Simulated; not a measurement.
# λ, α²F and ρ(T) of MoP (P-6m2), part 2 of 3

Question: is the lattice of MoP (P-6m2) stable, and if so, what are its coupling constant and resistivity?

DFT PBE, scalar-relativistic, plane waves, PAW.

So far. Step 2 (Relaxation): The largest force is now zero by symmetry and the largest stress component 0.0061 GPa. Step 3 (Relaxing tightly for phonons): The largest force is now zero by symmetry and the largest stress component 0.0068 GPa, small enough for phonons. The relaxed cell has a = 3.241, c = 3.194 Å (conventional setting).

### 4. Phonons by linear response: q 2×2×2, k 6×6×6

Couplings are defined for a stable lattice alone, so phonons come first.

Contents of input.yaml:

```yaml
crystal:
  lattice:
    - [3.2411872066, 0.0, 0.0]
    - [-1.6205936033, 2.8069504594, 0.0]
    - [0.0, 0.0, 3.1941829959]
  atoms:
    - { symbol: Mo, position: [0.0, 0.0, 0.0] }
    - { symbol: P, position: [0.3333333333, 0.6666666667, 0.5] }
kpoints:
  mp_grid: { grid: [6, 6, 6] }
hamiltonian:
  xc: pbe
scf:
  occupations: { method: methfessel_paxton, width: 0.2 }
output:
  eigenvalues: true
phonons:
  method: dfpt
  qmesh: [2, 2, 2]
  temperatures: { t_max: 1000, t_step: 50 }
  qpath:
    path:
      - [[0.0, 0.0, 0.0], [0.5, 0.0, 0.0], [0.33333333, 0.33333333, 0.0], [0.0, 0.0, 0.0], [0.0, 0.0, 0.5], [0.5, 0.0, 0.5], [0.33333333, 0.33333333, 0.5], [0.0, 0.0, 0.5]]
      - [[0.5, 0.0, 0.5], [0.5, 0.0, 0.0]]
      - [[0.33333333, 0.33333333, 0.5], [0.33333333, 0.33333333, 0.0]]
    npoints: 10
```

The run is started by

```
> dft run input.yaml --threads 4 --pin off --max-ram 10240MiB --backend cpu --events-out ev --progress --plain --runs-dir out
```

Numbers of over 12 decimals in the logs are rounded to 6 here.

What it wrote:

```text
[...]
Crystal: 2 atoms, lattice volume = 29.060 Å³
Basis set: ecut = 420 eV, 575 PW (Γ), exchange–correlation on 48×48×48 points (8 copies of the dense FFT grid, shifted against one another)
Bands: 14, of which v1, the nominal top of the filled ones, is band 10 counted from 1 (9 counted from 0)
Symmetry: 12 space group operations
k-points: 28 of 216 (time reversal used)
[...]
SCF iter   1: F=—  HF=-5713.053152 eV  |F-HF|=—  |Δ(HF+E_count)|=         —  Δρ=6.61e-3  dr2=4.70e-3  ethr=1.77e-3  ⟨swp⟩=5.0  Hψ=2237  notcnv=0
[...]
SCF iter   7: F=-5713.055261 eV  HF=-5713.055261 eV  |F-HF|=9.09e-13  |Δ(HF+E_count)|=  7.64e-11  S|Δr|=    0.00e0  Δρ=8.10e-8  dr2=7.96e-13  ethr=1.00e-12  ⟨swp⟩=6.4  Hψ=1731  notcnv=0
SCF 1 converged in 7 iterations: F = -5713.055261 eV  dr2 = 7.96e-13
[...]
phonons: the bands overlap, so this run is a metal and interpolates without the dipole-dipole term. If the crystal is really an insulator or semiconductor, its LO-TO splitting is missing
NSCF: frozen V_eff on 28 k-points
[...]
DFPT response loops at q = (0, 0, 0) (fractional): preconditioner auto → Kerker (q_TF=auto, 2.542 Å⁻¹) (partly filled bands, converged f_vac=0.000); β = 1.00, the filter's whole step (`scf.mixing.beta` (0.50) is not read by the response loops under this deck's `scf.mixing.preconditioner`; to damp them name `kerker` or `kerker_dos`, under which they read `scf.mixing.beta`, and type it under 1.00, their step now; both keys bind the ground state too); Broyden in place of MSR1
[...]
SCF converged after 7 iterations
Stability not checked: this state was not tested for a lower state beside it, because cold or Methfessel-Paxton smearing, or corrected tetrahedra, fill the levels in a way that the test cannot read (fill_not_monotonic; see scf.lower_state_search)
Free energy (F): -5713.055261 eV
[...]
Internal energy: -5713.058072 eV  (E = F + TS)
E sigma→0 (E₀):  -5713.055964 eV
Entropy (-TS):   0.002811 eV (1.405 meV/atom)
Fermi energy:    17.073356 eV
Step filling:    the computed levels leave a gap of 0.0181 eV = 0.1 smearing widths at the electron count; against every level under it full and every level over it empty, smearing changes F+E_penalty+E_count by -0.173 meV and its σ→0 estimate by -0.876 meV
[...]
--- Band table (eV; the first three rows and the last of 28) ---
  k-point 0: bands = [... 6 lower, 13.7237, 13.7237, 16.3425, 17.2808, 17.2808, 21.0802, 21.0802, 22.4826]
  k-point 1: bands = [... 6 lower, 13.9238, 13.9238, 16.3337, 16.3954, 16.3954, 21.5155, 21.5155, 22.8489]
  k-point 2: bands = [... 6 lower, 14.2904, 14.2904, 15.4329, 15.4329, 17.4006, 20.6264, 20.6264, 23.7495]
  k-point 27: bands = [... 6 lower, 11.3477, 13.7917, 15.7329, 18.5358, 20.2138, 21.1406, 21.2541, 21.8952]
--- Phonons (Γ-DFPT): 4 representative perturbations + reference (Σ response iterations 12) ---
  ASR residual: 6.411e-5 → 0.000e0 eV/Å²; symmetrization residual: 6.219e-6 eV/Å²
  ASR residual per site (eV/Å²): 6.41e-5 6.82e-6
  Γ frequencies (cm⁻¹): 0.00 0.00 0.00 399.36 399.84 399.84
--- Phonons (arbitrary-q DFPT): 4 irreducible q on the 2×2×2 mesh ---
  q = [0.0000, 0.0000, 0.0000] (star 1, of the zone-centre solve; hermiticity 9.03e-7, symmetrization 9.36e-14): -0.00 -0.00 0.00 399.36 399.84 399.84
  q = [0.0000, 0.0000, -0.5000] (star 1, 4 solved perturbations in 160 linear systems a pass and spin channel, the states on 52 of 216 k-point pairs; hermiticity 2.71e-13, symmetrization 1.37e-13): 193.19 193.19 268.53 294.81 294.81 415.60
  q = [0.0000, -0.5000, 0.0000] (star 3, 6 solved perturbations on 52 of 216 k-point pairs; hermiticity 5.73e-7, symmetrization 5.28e-15): 121.06 194.64 220.78 347.13 376.35 430.23
[...]
sum rule: each row above includes the acoustic sum rule's correction from the zone centre's row sums; it moved no ω² by more than (0.43 cm⁻¹)²
  mesh force constants: q→R imaginary residual 2.43e-17; ASR residual 6.411e-5 → 0.000e0 eV/Å²; symmetrization residual 1.776e-14 eV/Å²
  interpolated dispersion: 93 rows × 6 modes
  density of states and harmonic sums: on the 22×22×20 q-mesh, interpolated from the force constants of a 2×2×2 supercell (no non-analytic term)
  largest difference from the sums on the solved wave vectors: F 6.42e-2 eV, S 9.65e-5 and C_V 3.23e-5 eV/K
  zero-point energy: 0.104116 eV/cell   skipped modes (ω ≤ 0): 3   left out of the sums: 5.17e-5 of the cell's modes: C_V's classical limit lies that fraction below 3 k_B per atom; for a crystal, a wire or a layer, F and S can be off by more, and a phonons.interpolated_qmesh denser along its periods is the remedy for the sampling
```

Run time: 8.7 s. Hardware: 4 threads of Arm Neoverse V2, shared host; peak memory 0.41 GiB; 32 s of CPU time.

The column dr2 measures how far the density is from self-consistency, as an energy; F and HF (Harris–Foulkes) agree once it is small.

Numbers from this step:

```
zero point energy                                                              : 0.1041 eV/cell
share of imaginary modes in the plain interpolation between solved wavevectors : 0
highest frequency, solved or plainly interpolated                              : 430.2 cm⁻¹
Debye temperature (second moment)                                              : 555 K
```

Solved on the 2×2×2 mesh alone; all other wavevectors are interpolated. The phonon branches at the labelled points (cm⁻¹):

```csv
point,branch 1,branch 2,branch 3,branch 4,branch 5,branch 6
Γ,0,0,0,399,400,400
M,121,195,221,347,376,430
K,173,206,223,340,387,412
Γ,0,0,0,399,400,400
A,193,193,268,295,295,416
L,173,209,236,341,387,403
H,160,219,232,356,388,402
A,193,193,268,295,295,416
jump to L,173,209,236,341,387,403
M,121,195,221,347,376,430
jump to H,160,219,232,356,388,402
K,173,206,223,340,387,412
```

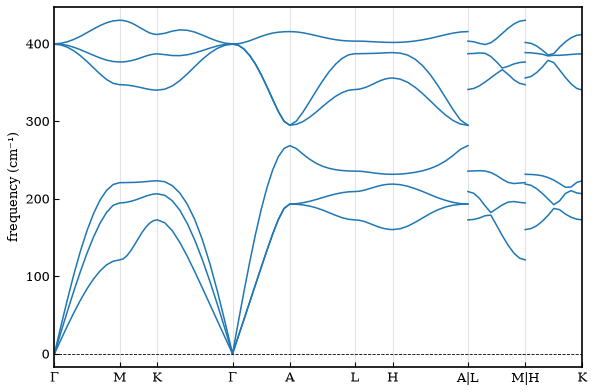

Phonon branches along the path.

Lowest modes at the softest wavevector of the mesh. The modes at q = (0.000, 0.500, 0.000) (shares of kinetic energy by element, %):

```csv
mode,frequency (cm⁻¹),Mo %,P %
1,121.1,74,26
2,194.6,95,5
3,220.8,100,0
4,347.1,5,95
5,376.4,26,74
6,430.2,0,100
```

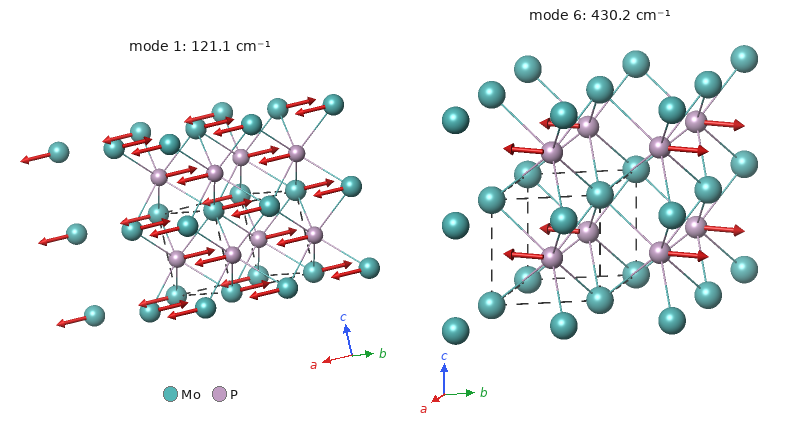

Displacement patterns of modes 1 and 6 at q = (0.000, 0.500, 0.000); arrows are exaggerated. Bonds to atoms that aren't drawn are left out. 2×2×2 cells are drawn. Some periodic images of atoms are drawn too.

Among the solved wavevectors the lowest mode, translations apart, is 121 cm⁻¹, so these are real on this k mesh.

### 5. Coupling and resistivity: q 2×2×2, k 6×6×6, scattering 12×12×8

A first run on coarse meshes.

Edit input.yaml of step 4 so:

```diff
@@ -26 +26,6 @@
     npoints: 10
+  electrical_resistivity:
+    mesh: [12, 12, 8]
+    temperatures: [20.0, 50.0, 80.0, 100.0, 150.0, 200.0, 273.0, 300.0, 400.0, 500.0, 600.0, 800.0]
+  superconductivity: { mesh: [12, 12, 8], eliashberg_equations: false }
+  electron_occupations: "off"
```

What it wrote:

```text
[...]
Crystal: 2 atoms, lattice volume = 29.060 Å³
Basis set: ecut = 420 eV, 575 PW (Γ), exchange–correlation on 48×48×48 points (8 copies of the dense FFT grid, shifted against one another)
Bands: 14, of which v1, the nominal top of the filled ones, is band 10 counted from 1 (9 counted from 0)
Symmetry: 12 space group operations
k-points: 28 of 216 (time reversal used)
[...]
SCF iter   1: F=—  HF=-5713.053152 eV  |F-HF|=—  |Δ(HF+E_count)|=         —  Δρ=6.61e-3  dr2=4.70e-3  ethr=1.77e-3  ⟨swp⟩=5.0  Hψ=2237  notcnv=0
[...]
SCF iter   7: F=-5713.055261 eV  HF=-5713.055261 eV  |F-HF|=9.09e-13  |Δ(HF+E_count)|=  7.64e-11  S|Δr|=    0.00e0  Δρ=8.10e-8  dr2=7.96e-13  ethr=1.00e-12  ⟨swp⟩=6.4  Hψ=1731  notcnv=0
SCF 1 converged in 7 iterations: F = -5713.055261 eV  dr2 = 7.96e-13
[...]
SCF iter   1: F=—  HF=-5713.053152 eV  |F-HF|=—  |Δ(HF+E_count)|=         —  Δρ=6.61e-3  dr2=4.70e-3  ethr=1.77e-3  ⟨swp⟩=5.0  Hψ=2237  notcnv=0
[...]
SCF iter   7: F=-5713.055261 eV  HF=-5713.055261 eV  |F-HF|=9.09e-13  |Δ(HF+E_count)|=  8.19e-11  S|Δr|=    0.00e0  Δρ=8.10e-8  dr2=8.00e-13  ethr=1.00e-12  ⟨swp⟩=3.0  Hψ=1014  notcnv=0
SCF 2 converged in 7 iterations: F = -5713.055261 eV  dr2 = 8.00e-13
[...]
SCF converged after 7 iterations
[...]
Free energy (F): -5713.055261 eV
[...]
Internal energy: -5713.058072 eV  (E = F + TS)
E sigma→0 (E₀):  -5713.055964 eV
Entropy (-TS):   0.002811 eV (1.405 meV/atom)
Fermi energy:    17.073356 eV
[...]
--- Band table (eV; the first three rows and the last of 28) ---
  k-point 0: bands = [... 6 lower, 13.7237, 13.7237, 16.3425, 17.2808, 17.2808, 21.0802, 21.0802, 22.4826]
  k-point 1: bands = [... 6 lower, 13.9238, 13.9238, 16.3337, 16.3954, 16.3954, 21.5155, 21.5155, 22.8489]
  k-point 2: bands = [... 6 lower, 14.2904, 14.2904, 15.4329, 15.4329, 17.4006, 20.6264, 20.6264, 23.7495]
  k-point 27: bands = [... 6 lower, 11.3477, 13.7917, 15.7329, 18.5358, 20.2138, 21.1406, 21.2541, 21.8952]
[...]
ASR residual: 5.757e-5 → 0.000e0 eV/Å²; symmetrization residual: 1.533e-7 eV/Å²
  ASR residual per site (eV/Å²): 5.76e-5 7.26e-6
  Γ frequencies (cm⁻¹): 0.00 0.00 0.00 399.36 399.84 399.84
--- Phonons (arbitrary-q DFPT): 4 irreducible q on the 2×2×2 mesh ---
[...]
interpolated dispersion: 93 rows × 6 modes
[...]
--- Electrical resistivity: potentials and phonons of a 2×2×2 supercell ---
  scattering by harmonic phonons alone, with no dipole-dipole term; scattering by other electrons, impurities, surfaces and spin disorder is left out, and so is spin–orbit coupling
  the resistivity is that of a variational response, whose dependence on the energy is improved iteratively
  at the Fermi level of each mesh (of a tensor a third of its trace):
           mesh   spin    states/(eV spin)  plasma energy (eV)         λ      λ_tr    ħω_log (meV)
        12×12×8                     0.3817              5.1498    0.2629    0.3118          26.684
          6×6×4                     0.3881              4.5090    0.2135    0.2748          27.239
  resistivity on the deck's mesh, µΩ·cm:
     T (K)       trace/3  mesh converged            xx            yy            zz    lowest order   relaxation time
     20.00     1.0572e-3              no     1.0624e-3     1.0624e-3     1.0467e-3       2.3407e-3         2.9846e-3
     50.00     1.7784e-1              no     1.8505e-1     1.8505e-1     1.6341e-1       3.0577e-1         1.9849e-1
     80.00     9.6939e-1              no      1.0252e0      1.0252e0     8.5786e-1        1.3311e0         9.7945e-1
    100.00      1.7865e0              no      1.8915e0      1.8915e0      1.5766e0        2.2425e0          1.7559e0
    150.00      4.2844e0              no      4.5110e0      4.5110e0      3.8312e0        4.8250e0          4.1080e0
    200.00      6.9662e0              no      7.2928e0      7.2928e0      6.3130e0        7.5227e0          6.6391e0
    273.00      1.0833e1              no      1.1289e1      1.1289e1      9.9210e0        1.1425e1          1.0300e1
    300.00      1.2232e1              no      1.2735e1      1.2735e1      1.1228e1        1.2846e1          1.1627e1
    400.00      1.7299e1              no      1.7969e1      1.7969e1      1.5959e1        1.8016e1          1.6436e1
    500.00      2.2235e1              no      2.3061e1      2.3061e1      2.0584e1        2.3076e1          2.1126e1
    600.00      2.7086e1              no      2.8055e1      2.8055e1      2.5147e1        2.8065e1          2.5737e1
    800.00      3.6649e1              no      3.7867e1      3.7867e1      3.4213e1        3.7915e1          3.4841e1
  mean free path at 20 K (of a tensor a third of its trace): 140425 nm by what each carries, 116141 by the Fermi surface alone
  Hall coefficient in a weak field at 20 K (a third of the trace): -2.606e-11 m³/C (how far it moves between the two finest meshes is not known); by each state's relaxation time: -1.494e-10 m³/C; by a constant relaxation time: -4.491e-11 m³/C
[...]
the resistivity times a path that all electrons share, by the Fermi surface of the deck's mesh alone (a third of the trace): 1.228e-15 Ω·m²
  not converged in the mesh (λ; λ_tr; the resistivity at 20 K by 3.82 %; the resistivity at 50 K by 110.97 %; the resistivity at 80 K by 125.59 %; the resistivity at 100 K by 131.65 %; the resistivity at 150 K by 138.38 %; the resistivity at 200 K by 141.06 %; the resistivity at 273 K by 143.69 %; the resistivity at 300 K by 144.38 %; the resistivity at 400 K by 146.40 %; the resistivity at 500 K by 147.11 %; the res [...]
  vibrations of 8 cells: unjudged by the run; compare a larger repeat
  the changes of the potential over all sites missed a rigid shift's by 0.00 % (the site terms' by 0.01 %)
  between the force constants' wavevectors the phonons are obtained by Fourier interpolation alone: phonons.electron_occupations is off
--- Superconductivity: potentials and phonons of a 2×2×2 supercell ---
  pairing by harmonic phonons, in the closed forms alone; spin fluctuations are left out, and so is spin–orbit coupling
           mesh         λ    ħω_log (meV)  μ* declared at (meV)
        12×12×8    0.2629          26.684               31.772
          6×6×4    0.2135          27.239               32.431
  λ by the species' shares of the modes' patterns: Mo 0.1717, P 0.0912
  transition temperature on the deck's mesh (K), isotropic and anisotropic, restricted to the Fermi surface (FSR) and over the full bandwidth (FBW), and the last with the density of states resolved in a narrower window:
        μ*   McMillan   Allen–Dynes      iso. FSR      iso. FBW    aniso. FSR    aniso. FBW  narrow window
      0.08      0.113         0.114             -             -             -             -              -
      0.10      0.033         0.033             -             -             -             -              -
      0.12      0.006         0.006             -             -             -             -              -
      0.13      0.002         0.002             -             -             -             -              -
      0.14      0.001         0.001             -             -             -             -              -
      0.16      0.000         0.000             -             -             -             -              -
      0.20      0.000         0.000             -             -             -             -              -
  not judged without the Eliashberg equations: between neighbouring meshes, the two finest first, λ moves by 18.80 %
  vibrations of 8 cells: unjudged by the run; compare a larger repeat
[...]
```

It took 23 s on 4 threads; peak memory 0.5 GiB; 85 s of CPU time.

This step gave:

* resistivity at 300 K: 12.23 μΩ cm, mean of the axes
* coupling constant λ: 0.2629
* density of states at the Fermi level: 0.3817 states/eV a spin and cell
* log mean phonon energy ħω_log: 26.68 meV
* transport coupling constant λ_tr: 0.309, 0.309, 0.3176 (xx, yy, zz)
* Drude plasma energy: 5.068, 5.068, 5.31 eV (xx, yy, zz)
* resistivity times mean free path: 12.36, 12.36, 12.11 × 10⁻¹⁶ Ω m² (xx, yy, zz)
* second-moment phonon energy ħω₂: 31.77 meV
* coupling λ by branch: 0.0812, 0.0667, 0.0383, 0.0242, 0.0214, 0.0311 (branches by rank of frequency)

Phonon-limited, linearised Boltzmann equation on a 12x12x8 mesh. Table of resistivity by temperature; values in μΩ cm:

```csv
temperature (K),along x,along z
20,0.00106,0.00105
50,0.185,0.163
80,1.02,0.858
100,1.89,1.58
150,4.51,3.83
200,7.29,6.31
273,11.3,9.92
300,12.7,11.2
400,18.0,16.0
500,23.1,20.6
600,28.1,25.1
800,37.9,34.2
```

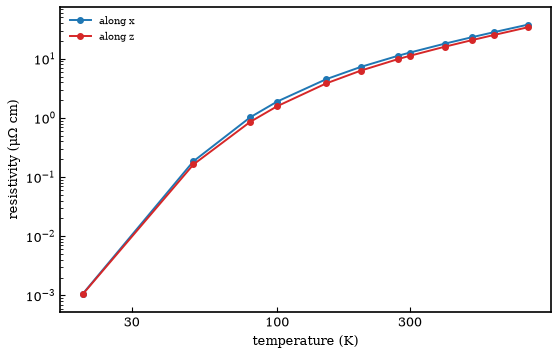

Resistivity against temperature.

By its own test the run is not converged in the mesh. λ = 0.263 and 12.2 μΩ cm at 300 K. The run's own test puts 144 % between its two finest meshes on the component of the resistivity at 300 K that moves most, so it is not converged. By the run's own test λ moves by 19 % between its two finest scattering meshes.

### 6. Electron–phonon run: q 3×3×2, k 9×9×8, scattering 12×12×12

The next rung changes the q mesh, which sets the reach of the force constants and couplings; the k mesh of the density and its response; the scattering mesh, which samples the Fermi surface.

input.yaml, the sections that differ from step 5:

```yaml
kpoints:
  mp_grid: { grid: [9, 9, 8] }
phonons:
  method: dfpt
  qmesh: [3, 3, 2]
  temperatures: { t_max: 1000, t_step: 50 }
  qpath:
    path:
      - [[0.0, 0.0, 0.0], [0.5, 0.0, 0.0], [0.33333333, 0.33333333, 0.0], [0.0, 0.0, 0.0], [0.0, 0.0, 0.5], [0.5, 0.0, 0.5], [0.33333333, 0.33333333, 0.5], [0.0, 0.0, 0.5]]
      - [[0.5, 0.0, 0.5], [0.5, 0.0, 0.0]]
      - [[0.33333333, 0.33333333, 0.5], [0.33333333, 0.33333333, 0.0]]
    npoints: 10
  electrical_resistivity:
    mesh: [12, 12, 12]
    temperatures: [20.0, 50.0, 80.0, 100.0, 150.0, 200.0, 273.0, 300.0, 400.0, 500.0, 600.0, 800.0]
  superconductivity: { mesh: [12, 12, 12] }
# crystal, hamiltonian, scf, output: as in step 5
```

What it wrote:

```text
[...]
Crystal: 2 atoms, lattice volume = 29.060 Å³
Basis set: ecut = 420 eV, 575 PW (Γ), exchange–correlation on 48×48×48 points (8 copies of the dense FFT grid, shifted against one another)
Bands: 14, of which v1, the nominal top of the filled ones, is band 10 counted from 1 (9 counted from 0)
Symmetry: 12 space group operations
k-points: 60 of 648 (time reversal used)
[...]
gaps at the Fermi level over the full bandwidth under μ* = 0.1, 0.036 K: 0.001 to 0.034 meV
  not converged in the mesh (λ): between neighbouring meshes, the two finest first, λ moves by 12.06 % and 40.84 % and the anisotropic transition temperature over the full bandwidth at μ* = 0.13 by nothing (neither mesh has one) and (not known); converged means that the two finest part by at most 2.00 % and 5.00 %
  vibrations of 18 cells: unjudged by the run; compare a larger repeat
[...]
[key lines of the parts left out:]
SCF converged after 8 iterations
Free energy (F): -5713.065322 eV
Fermi energy:    17.017796 eV
```

Run time: 60 s. Hardware: 4 threads; peak memory 0.57 GiB; 3.8 min of CPU time.

Numbers from this step:

| Property | Result |
| --- | --- |
| zero point energy | 0.1038 eV/cell |
| highest frequency, solved or plainly interpolated | 433.5 cm⁻¹ |
| Debye temperature (second moment) | 552 K |
| resistivity at 300 K | 11.87 μΩ cm, mean of the axes |
| coupling constant λ | 0.2714 |
| density of states at the Fermi level | 0.3987 states/eV a spin and cell |
| log mean phonon energy ħω_log | 27.43 meV |
| transport coupling constant λ_tr | 0.3147, 0.3147, 0.3315 (xx, yy, zz) |
| Drude plasma energy | 4.985, 4.985, 6.049 eV (xx, yy, zz) |
| resistivity times mean free path | 13.05, 13.05, 8.986 × 10⁻¹⁶ Ω m² (xx, yy, zz) |
| second-moment phonon energy ħω₂ | 32.29 meV |
| coupling λ by branch | 0.0924, 0.0542, 0.0396, 0.0281, 0.0233, 0.0339 (branches by rank of frequency) |

Resistivity, by row:

```csv
T (K),ρ_xx (μΩ cm),ρ_yy,ρ_zz,"ρ by Ziman's lowest order, mean","ρ by relaxation times, mean",within 2 % of the coarser mesh
20,7.25e-4,7.25e-4,8.72e-4,0.001781,0.001626,no
50,0.1837,0.1837,0.1209,0.2894,0.1731,no
80,1.057,1.057,0.6367,1.277,0.9039,no
100,1.969,1.969,1.183,2.162,1.644,no
150,4.738,4.738,2.944,4.675,3.912,no
200,7.669,7.669,4.926,7.299,6.362,no
273,11.85,11.85,7.842,11.09,9.902,no
300,13.36,13.36,8.905,12.47,11.18,no
400,18.79,18.79,12.77,17.48,15.82,no
500,24.06,24.06,16.58,22.4,20.33,no
600,29.22,29.22,20.38,27.26,24.77,no
800,39.3,39.3,28.03,36.87,33.54,no
```

Some states were left unconverged by the eigensolver. By its own test the run is not converged in the mesh. λ = 0.271 and 11.9 μΩ cm at 300 K, against 0.263 and 12.2 in the run with q 2×2×2, k 6×6×6, scattering 12×12×8 (+3.2 % and -2.9 %). The run's own test puts 65 % between its two finest meshes on the component of the resistivity at 300 K that moves most, more than that change. By the run's own test λ moves by 12 % between its two finest scattering meshes.

(Continued in part 3 of 3.)

[Logs are printed without paths, hosts, clocks, repeated set-up lines and the standing remarks that a program may print on its own settings, such as how far it seeks lower states.]

[Hosts, paths, dates, database ids (printed as entryN), source tags and the programs' standing remarks are cut or masked in the printed files.]
